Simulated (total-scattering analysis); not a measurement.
# Zinc-blende CdTe from 100 to 1380 K: peaks of G(r) and thermal motion

512 atoms of zinc-blende CdTe were heated step by step at zero pressure. The method: classical molecular dynamics, Stillinger-Weber II-VI potential (Zhou et al., Phys. Rev. B 88, 085309 (2013)). On the left stands the X-ray G(r) at three temperatures, each an average over 5.2 ps, on the right the mean square displacement along one direction. The run at 1960 K is left out, neither a sound crystal nor a full liquid.

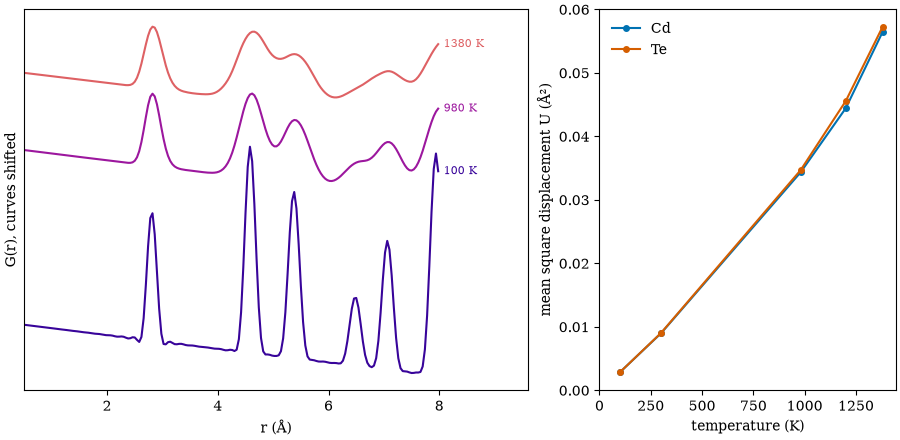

The peaks of G(r) are the distances between atoms; small ripples between them can come from the limited range of Q. Heating makes them wider and lower, since every atom swings further: U of Cd grows from 0.0090 Å² at 300 K to 0.056 Å² at 1380 K. Over that range T rises 4.6-fold and U 6.3-fold, more than in proportion, since the vibrations aren't quite harmonic. The motion is classical, so U goes to zero with the temperature; real atoms keep their zero-point motion. None of the runs shown melted in its few picoseconds. A small perfect crystal without a surface can be heated well beyond its melting point before it melts.

Values given without a source come from calculations.

The run (LAMMPS, dynamics of 29004 steps in all, CdTe, 512 atoms) took 20 s on 1 thread of Intel Xeon Platinum 8488C (Sapphire Rapids), shared host.
